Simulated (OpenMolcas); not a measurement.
Run report: Ni³⁺, multiconfigurational calculation

Ni³⁺, among 2 point charges of −2.5 e at 2.11 Å, linear (D∞h), whose field is part of the energies. Computed at this level: state-averaged CASSCF, active space 7 electrons in the shell 3d, basis ANO-RCC-VDZP, DKH2 scalar Hamiltonian, spin-orbit coupling by RASSI with atomic mean-field integrals (OpenMolcas).

**Input**
```
&GATEWAY
Coord
1

Ni 0.0 0.0 0.0
Basis=ANO-RCC-VDZP
Group=XYZ
NoMove
AngMom=0.0 0.0 0.0
AMFI
XField
1 Angstrom 0
0.000000 0.000000 2.110000 -2.500000
&SEWARD
&RASSCF
FileOrb=start.orb
Symmetry=1
Spin=4
nActEl=7 0 0
Inactive=3 6
Ras2=5 0
CIRoot=10 10 1
SDav=10
CIMx=300
Iter=120 100
PrWF=0.3
OrbListing=Nothing
MaxOrb=0
>>> COPY $Project.JobIph JOB001
&RASSCF
FileOrb=start.orb
Symmetry=1
Spin=2
nActEl=7 0 0
Inactive=3 6
Ras2=5 0
CIRoot=40 40 1
SDav=40
CIMx=300
Iter=120 100
PrWF=0.3
OrbListing=Nothing
MaxOrb=0
>>> COPY $Project.JobIph JOB002
&RASSI
NrOfJobIphs=2 10 40
1 2 3 4 5 6 7 8 9 10
1 2 3 4 5 6 7 8 9 10 11 12 13 14 15 16 17 18 19 20 21 22 23 24 25 26 27
28 29 30 31 32 33 34 35 36 37 38 39 40
IphNames
JOB001
JOB002
EJob
SpinOrbit
DIPRint=1.0
SOCoupling=1000.0
Subsets=2
Property=9
'ANGMOM' 1 'ANGMOM' 2 'ANGMOM' 3 'MLTPL  1' 1 'MLTPL  1' 2 'MLTPL  1' 3
'AMFI' 1 'AMFI' 2 'AMFI' 3
SOProperty=3
'ANGMOM' 1 'ANGMOM' 2 'ANGMOM' 3
```

The file start.orb holds starting orbitals from an earlier step. A driver script formed the levels outside the program, from RASSI's spin-orbit matrix and the active-space energies, averaged over the components of each term or state.

Hardware: 1 thread of Intel Xeon (Sapphire Rapids), 192 GiB of memory available, shared host.

Launched with:
```bash
OMP_NUM_THREADS=1 MOLCAS_MEM=1689 MOLCAS_PROJECT=a pymolcas a.inp > a.log  # once for each step of the input, in one work folder
```

**Output (extracts)**
```
--- SEWARD ---
Basis set label: NI.ANO-RCC...5S4P2D1F.

      Electronic valence basis set:
      ------------------
      Associated Effective Charge  28.000000 au
      Associated Actual Charge     28.000000 au
      Nuclear Model: Point charge

      Shell  nPrim  nBasis  Cartesian Spherical Contaminant
         s      21       5        X
         p      15       4        X
         d      10       2                 X
         f       6       1                 X
                  Relativistic Douglas-Kroll-Hess integrals:
                    - DKH order of Hamiltonian: 2
                    - DKH order of Properties : 0
                  Atomic mean-field integrals
--- RASSCF ---
Wave function specifications:
      -----------------------------

      Number of closed shell electrons          18
      Number of electrons in active shells       7
      Max number of holes in RAS1 space          0
      Max nr of electrons in RAS3 space          0
      Number of inactive orbitals                9
      Number of active orbitals                  5
      Number of secondary orbitals              20
      Spin quantum number                      1.5
      State symmetry                             1
Orbital specifications:
      -----------------------

      Symmetry species                           1   2
                                                ag  au
      Frozen orbitals                            0   0
      Inactive orbitals                          3   6
      Active orbitals                            5   0
      RAS1 orbitals                              0   0
      RAS2 orbitals                              5   0
      RAS3 orbitals                              0   0
      Secondary orbitals                         7  13
      Deleted orbitals                           0   0
      Number of basis functions                 15  19
      Number of CSFs                            10
      Number of root(s) required                10
      Iter CI   SX   CI       RASSCF       Energy    max ROT     max BLB   max BLB  Level Ln srch  Step   QN
          iter iter root      energy       change     param      element    value   shift minimum  type update
 Nr of preliminary CI iterations:   1
      Total energies have been shifted. Add                -1000.00 au
        1   1    7    0  -520.28600952    0.00E+00  -1.70E-01*   6  13 1  7.03E-01*  0.00   0.00    SX    NO
        2   1    7    0  -520.60560356   -3.20E-01* -8.35E-02    5  11 2  4.32E-01*  0.00   0.00    SX    NO
        3   1    7    0  -520.64599269   -4.04E-02*  6.51E-02    6  12 2 -2.38E-01*  0.00   0.00    SX    NO
        4   1    7    0  -520.66786366   -2.19E-02*  4.91E-02    5  11 2  1.87E-01*  0.00   0.00    SX    NO
        5   1    6    0  -520.67654500   -8.68E-03* -1.98E-02    6  12 2 -1.43E-01*  0.00   0.56    LS   YES
        6   1    6    0  -520.69219179   -1.56E-02* -2.34E-03    5  12 1  1.13E-02*  0.00   1.10    QN   YES
        7   1    5    0  -520.69233115   -1.39E-04* -1.45E-04    5  11 2  9.82E-04*  0.00   0.97    QN   YES
        8   1    4    0  -520.69233147   -3.23E-07*  2.21E-05    5  11 2  1.06E-04*  0.00   1.08    QN   YES
        9   1    3    0  -520.69233148   -5.01E-09  -2.73E-06    6  13 1  4.89E-06   0.00   1.00    QN   YES
      Convergence after  9 iterations
       10   1    3    0  -520.69233148   -2.52E-11  -2.73E-06    4  10 2 -3.34E-07   0.00   1.00    QN   YES
      Natural orbitals and occupation numbers for root  1
      sym 1:   1.500000   1.500000   1.000000   1.500000   1.500000
      Natural orbitals and occupation numbers for root  2
      sym 1:   1.500000   1.500000   1.000000   1.500000   1.500000
      Natural orbitals and occupation numbers for root  3
      sym 1:   1.584070   1.415930   1.000000   1.415930   1.584070
::    RASSCF root number  1 Total energy:  -1520.73427258
::    RASSCF root number  2 Total energy:  -1520.73427258
::    RASSCF root number  3 Total energy:  -1520.72550770
::    RASSCF root number  4 Total energy:  -1520.71974202
::    RASSCF root number  5 Total energy:  -1520.71974202
::    RASSCF root number  6 Total energy:  -1520.71895603
::    RASSCF root number  7 Total energy:  -1520.71895603
::    RASSCF root number  8 Total energy:  -1520.64777899
::    RASSCF root number  9 Total energy:  -1520.60204341
::    RASSCF root number 10 Total energy:  -1520.60204341
--- RASSCF ---
Wave function specifications:
      -----------------------------

      Number of closed shell electrons          18
      Number of electrons in active shells       7
      Max number of holes in RAS1 space          0
      Max nr of electrons in RAS3 space          0
      Number of inactive orbitals                9
      Number of active orbitals                  5
      Number of secondary orbitals              20
      Spin quantum number                      0.5
      State symmetry                             1
Orbital specifications:
      -----------------------

      Symmetry species                           1   2
                                                ag  au
      Frozen orbitals                            0   0
      Inactive orbitals                          3   6
      Active orbitals                            5   0
      RAS1 orbitals                              0   0
      RAS2 orbitals                              5   0
      RAS3 orbitals                              0   0
      Secondary orbitals                         7  13
      Deleted orbitals                           0   0
      Number of basis functions                 15  19
      Number of CSFs                            40
      Number of root(s) required                40
      Iter CI   SX   CI       RASSCF       Energy    max ROT     max BLB   max BLB  Level Ln srch  Step   QN
          iter iter root      energy       change     param      element    value   shift minimum  type update
 Nr of preliminary CI iterations:   1
      Total energies have been shifted. Add                -1000.00 au
        1   1    6    0  -520.55307580    0.00E+00   6.23E-03    6  13 1 -1.85E-02*  0.00   0.00    SX    NO
        2   1    6    0  -520.55330926   -2.33E-04*  3.83E-03    6  12 2 -1.70E-02*  0.00   0.00    SX    NO
        3   1    6    0  -520.55336752   -5.83E-05* -3.24E-03    6  12 2  1.14E-02*  0.00   0.00    SX    NO
        4   1    6    0  -520.55340302   -3.55E-05* -2.62E-03    6  12 2 -9.61E-03*  0.00   0.00    SX    NO
        5   1    6    0  -520.55342682   -2.38E-05* -1.17E-03    6  12 2  7.75E-03*  0.00   0.55    LS   YES
        6   1    4    0  -520.55347268   -4.59E-05* -1.05E-05    6  13 1 -4.54E-05   0.00   1.01    QN   YES
        7   1    3    0  -520.55347268   -1.78E-09   1.61E-06    6  12 2 -4.18E-06   0.00   1.04    QN   YES
      Convergence after  7 iterations
        8   1    3    0  -520.55347268   -1.07E-11   1.61E-06    6  12 2 -6.98E-07   0.00   1.04    QN   YES
      Natural orbitals and occupation numbers for root  1
      sym 1:   1.227317   1.716902   0.610869   1.716902   1.728010
      Natural orbitals and occupation numbers for root  2
      sym 1:   1.728010   1.716902   0.610869   1.716902   1.227317
      Natural orbitals and occupation numbers for root  3
      sym 1:   1.581858   1.451453   1.076390   1.312549   1.577750
::    RASSCF root number  1 Total energy:  -1520.63429421
::    RASSCF root number  2 Total energy:  -1520.63429421
::    RASSCF root number  3 Total energy:  -1520.63411965
::    RASSCF root number  4 Total energy:  -1520.63411965
::    RASSCF root number  5 Total energy:  -1520.63305684
::    RASSCF root number  6 Total energy:  -1520.62802309
::    RASSCF root number  7 Total energy:  -1520.62802309
::    RASSCF root number  8 Total energy:  -1520.62259486
::    RASSCF root number  9 Total energy:  -1520.61919882
::    RASSCF root number 10 Total energy:  -1520.61919882
::    RASSCF root number 11 Total energy:  -1520.61687998
::    RASSCF root number 12 Total energy:  -1520.61687998
::    RASSCF root number 13 Total energy:  -1520.61183916
::    RASSCF root number 14 Total energy:  -1520.61183916
::    RASSCF root number 15 Total energy:  -1520.60977194
::    RASSCF root number 16 Total energy:  -1520.60977194
::    RASSCF root number 17 Total energy:  -1520.59542113
::    RASSCF root number 18 Total energy:  -1520.59542113
::    RASSCF root number 19 Total energy:  -1520.59390694
::    RASSCF root number 20 Total energy:  -1520.59390694
::    RASSCF root number 21 Total energy:  -1520.58516737
::    RASSCF root number 22 Total energy:  -1520.57698649
::    RASSCF root number 23 Total energy:  -1520.57698649
::    RASSCF root number 24 Total energy:  -1520.57061578
::    RASSCF root number 25 Total energy:  -1520.56979581
::    RASSCF root number 26 Total energy:  -1520.56979581
::    RASSCF root number 27 Total energy:  -1520.55605615
::    RASSCF root number 28 Total energy:  -1520.55605615
::    RASSCF root number 29 Total energy:  -1520.49809962
::    RASSCF root number 30 Total energy:  -1520.49426363
--- RASSI ---
SPIN-FREE ENERGIES:
  (Shifted by EMIN (a.u.) =      -1520.7342725787)

 SF State       Relative EMIN(au)   Rel lowest level(eV)    D:o, cm**(-1)      L_eff

     1             0.0000000000        0.0000000000              0.0000         3.0
     2             0.0000000000        0.0000000000              0.0000         3.0
     3             0.0087648773        0.2385044624           1923.6682         2.8
     4             0.0145305605        0.3953966929           3189.0894         2.9
     5             0.0145305605        0.3953966929           3189.0894         2.9
     6             0.0153165455        0.4167844351           3361.5932         3.0
     7             0.0153165455        0.4167844351           3361.5932         3.0
     8             0.0864935931        2.3536105700          18983.1495         1.4
    11             0.0999783731        2.7205501275          21942.7166         4.0
    12             0.0999783731        2.7205501275          21942.7166         4.0
    13             0.1001529311        2.7253000913          21981.0276         4.0
    14             0.1001529311        2.7253000913          21981.0276         4.0
    15             0.1012157380        2.7542205419          22214.2868         4.0
    16             0.1062494862        2.8911958067          23319.0668         4.1
    17             0.1062494862        2.8911958067          23319.0668         4.1
    18             0.1116777156        3.0389054542          24510.4255         4.9
    19             0.1150737606        3.1313165471          25255.7712         4.7
    20             0.1150737606        3.1313165471          25255.7712         4.7
    21             0.1173925951        3.1944152466          25764.6965         4.0
    22             0.1173925951        3.1944152466          25764.6965         4.0
    23             0.1224334162        3.3315829775          26871.0289         4.5
    24             0.1224334162        3.3315829775          26871.0289         4.5
    25             0.1245006364        3.3878349041          27324.7313         1.6
    26             0.1245006364        3.3878349041          27324.7313         1.6
     9             0.1322291670        3.5981389362          29020.9477         1.1
    10             0.1322291670        3.5981389362          29020.9477         1.1
    27             0.1388514441        3.7783402761          30474.3695         4.9
    28             0.1388514441        3.7783402761          30474.3695         4.9
    29             0.1403656394        3.8195436299          30806.6970         2.8
    30             0.1403656394        3.8195436299          30806.6970         2.8
    31             0.1491052122        4.0573595200          32724.8115         1.2
    32             0.1572860897        4.2799725392          34520.3066         5.0
    33             0.1572860897        4.2799725392          34520.3066         5.0
    34             0.1636567961        4.4533282897          35918.5150         2.0
    35             0.1644767652        4.4756407857          36098.4774         2.1
    36             0.1644767652        4.4756407857          36098.4774         2.1
    37             0.1782164249        4.8495159745          39113.9842         5.0
    38             0.1782164249        4.8495159745          39113.9842         5.0
    39             0.2361729553        6.4265935075          51833.9723         3.1
    40             0.2400089458        6.5309761274          52675.8749         3.0
Eigenvalues of complex Hamiltonian:
   -----------------------------------
  (Shifted by EMIN (a.u.) =      -1520.7342725787)

 SO State       Relative EMIN(au)   Rel lowest level(eV)    D:o, cm**(-1)     J-value

     1            -0.0055232568        0.0000000000              0.0000         1.7
     2            -0.0055232568        0.0000000000              0.0000         1.7
     3            -0.0024047161        0.0848598140            684.4406         2.4
     4            -0.0024047161        0.0848598140            684.4406         2.4
     5             0.0008457459        0.1733093921           1397.8345         2.6
     6             0.0008457459        0.1733093921           1397.8345         2.6
     7             0.0042712698        0.2665226461           2149.6501         2.3
     8             0.0042712698        0.2665226461           2149.6501         2.3
     9             0.0056459435        0.3039294227           2451.3561         4.2
    10             0.0056459435        0.3039294227           2451.3561         4.2
    11             0.0066544581        0.3313725027           2672.6995         3.7
    12             0.0066544581        0.3313725027           2672.6995         3.7
    13             0.0103232342        0.4312049857           3477.9028         3.5
    14             0.0103232342        0.4312049857           3477.9028         3.5
    15             0.0121089324        0.4797963110           3869.8182         2.3
    16             0.0121089324        0.4797963110           3869.8182         2.3
    17             0.0129376089        0.5023457476           4051.6917         3.1
    18             0.0129376089        0.5023457476           4051.6917         3.1
    19             0.0140661853        0.5330558741           4299.3856         3.4
    20             0.0140661853        0.5330558741           4299.3856         3.4
    21             0.0169164359        0.6106151441           4924.9433         1.9
    22             0.0169164359        0.6106151441           4924.9433         1.9
    23             0.0174235916        0.6244155537           5036.2511         2.4
    24             0.0174235916        0.6244155537           5036.2511         2.4
    25             0.0194395109        0.6792715141           5478.6942         1.7
    26             0.0194395109        0.6792715141           5478.6942         1.7
    27             0.0206666321        0.7126631827           5748.0162         1.7
    28             0.0206666321        0.7126631827           5748.0162         1.7
    29             0.0857532372        2.4837599324          20032.8749         1.8
    30             0.0857532372        2.4837599324          20032.8749         1.8
    31             0.0859706494        2.4896760199          20080.5913         2.3
    32             0.0859706494        2.4896760199          20080.5913         2.3
    33             0.0966413487        2.7800405413          22422.5391         4.2
    34             0.0966413487        2.7800405413          22422.5391         4.2
    35             0.0970195099        2.7903308322          22505.5359         3.7
    36             0.0970195099        2.7903308322          22505.5359         3.7
    37             0.0983714637        2.8271193692          22802.2555         4.4
    38             0.0983714637        2.8271193692          22802.2555         4.4
    39             0.1027402892        2.9460011665          23761.1018         3.7
    40             0.1027402892        2.9460011665          23761.1018         3.7
    41             0.1031739218        2.9578009112          23856.2732         3.0
Weights of the five most important spin-orbit-free states for each spin-orbit state.

 SO State  Total energy (au)           Spin-free states, spin, and weights
 -------------------------------------------------------------------------------------------------------
    1        -0.005523       2 1.5  0.4989    1 1.5  0.4989   22 0.5  0.0011   21 0.5  0.0011   32 0.5  0.0000
    2        -0.005523       2 1.5  0.4989    1 1.5  0.4989   22 0.5  0.0011   21 0.5  0.0011   32 0.5  0.0000
    3        -0.002405       2 1.5  0.4820    1 1.5  0.4820    7 1.5  0.0172    6 1.5  0.0172   17 0.5  0.0004
    4        -0.002405       1 1.5  0.4820    2 1.5  0.4820    6 1.5  0.0172    7 1.5  0.0172   17 0.5  0.0004
    5         0.000846       1 1.5  0.4684    2 1.5  0.4684    6 1.5  0.0280    7 1.5  0.0280    5 1.5  0.0027
    6         0.000846       2 1.5  0.4684    1 1.5  0.4684    6 1.5  0.0280    7 1.5  0.0280    4 1.5  0.0027
    7         0.004271       1 1.5  0.4500    2 1.5  0.4500    6 1.5  0.0296    7 1.5  0.0296    3 1.5  0.0158
    8         0.004271       1 1.5  0.4500    2 1.5  0.4500    6 1.5  0.0296    7 1.5  0.0296    3 1.5  0.0158
    9         0.005646       3 1.5  0.7459    5 1.5  0.1198    4 1.5  0.1198    7 1.5  0.0056    6 1.5  0.0056
   10         0.005646       3 1.5  0.7459    5 1.5  0.1198    4 1.5  0.1198    7 1.5  0.0056    6 1.5  0.0056
   11         0.006654       3 1.5  0.7142    4 1.5  0.1084    5 1.5  0.1084    2 1.5  0.0242    1 1.5  0.0242
   12         0.006654       3 1.5  0.7142    4 1.5  0.1084    5 1.5  0.1084    2 1.5  0.0242    1 1.5  0.0242
```

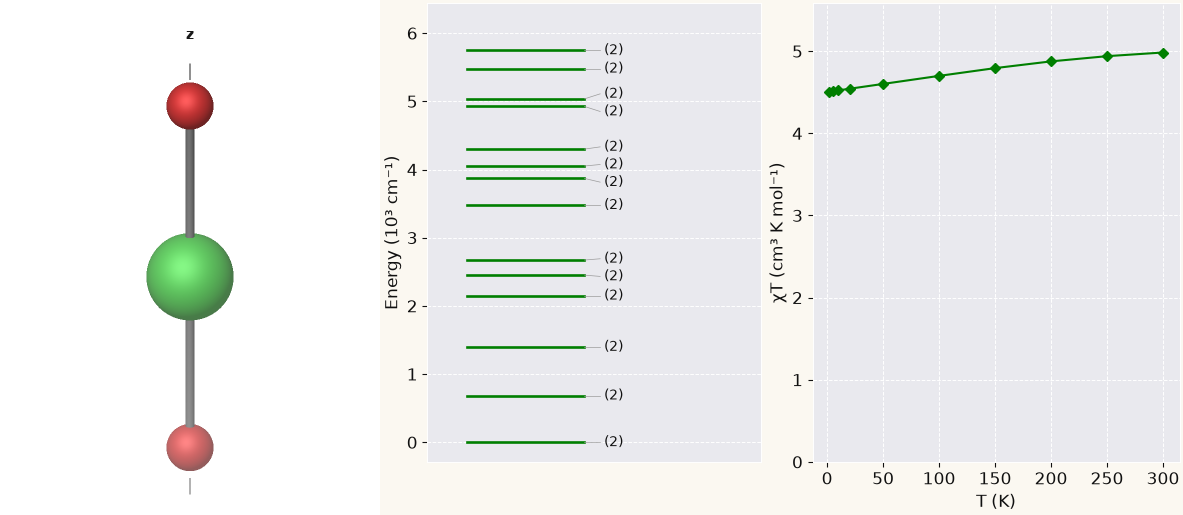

**Figure 1.** Ni³⁺ (3d⁷) among 2 point charges of −2.5 e at 2.11 Å, arranged as: linear (D∞h), with its levels and susceptibility. Labels give the representation in O, Td, D4 or D3 as the site allows (double group for half-integer spin) where it could be assigned and, in brackets, the degeneracy; spin-free states, where drawn, share the zero of the spin-orbit levels. Powder susceptibility by Van Vleck's formula. The ground level is a Kramers doublet, 100 % from states of spin multiplicity 4. Its principal g values are 0.00, 0.00 and 12.00, easy-axis. The next level lies at 684 cm⁻¹. χT is 4.51 cm³ K mol⁻¹ at 2 K and 4.98 at 300 K, an effective moment of 6.31 μB.

**Key numbers**

| quantity | value |
| --- | --- |
| outcome | converged |
| energy of the lowest spin-free term | −1520.73427 hartree |
| energy of the lowest spin-orbit level | −1520.73980 hartree |
| largest spread among components of a term | 0.0 cm⁻¹ |
| wall time | 17 s |

**Notes**

Without dynamic correlation the splittings between terms come out too large, often by 20 to 50 %. Caveats: point charges lack covalency, field too small at true ligand charges; small active space favours high spin, ground spin may be wrong.
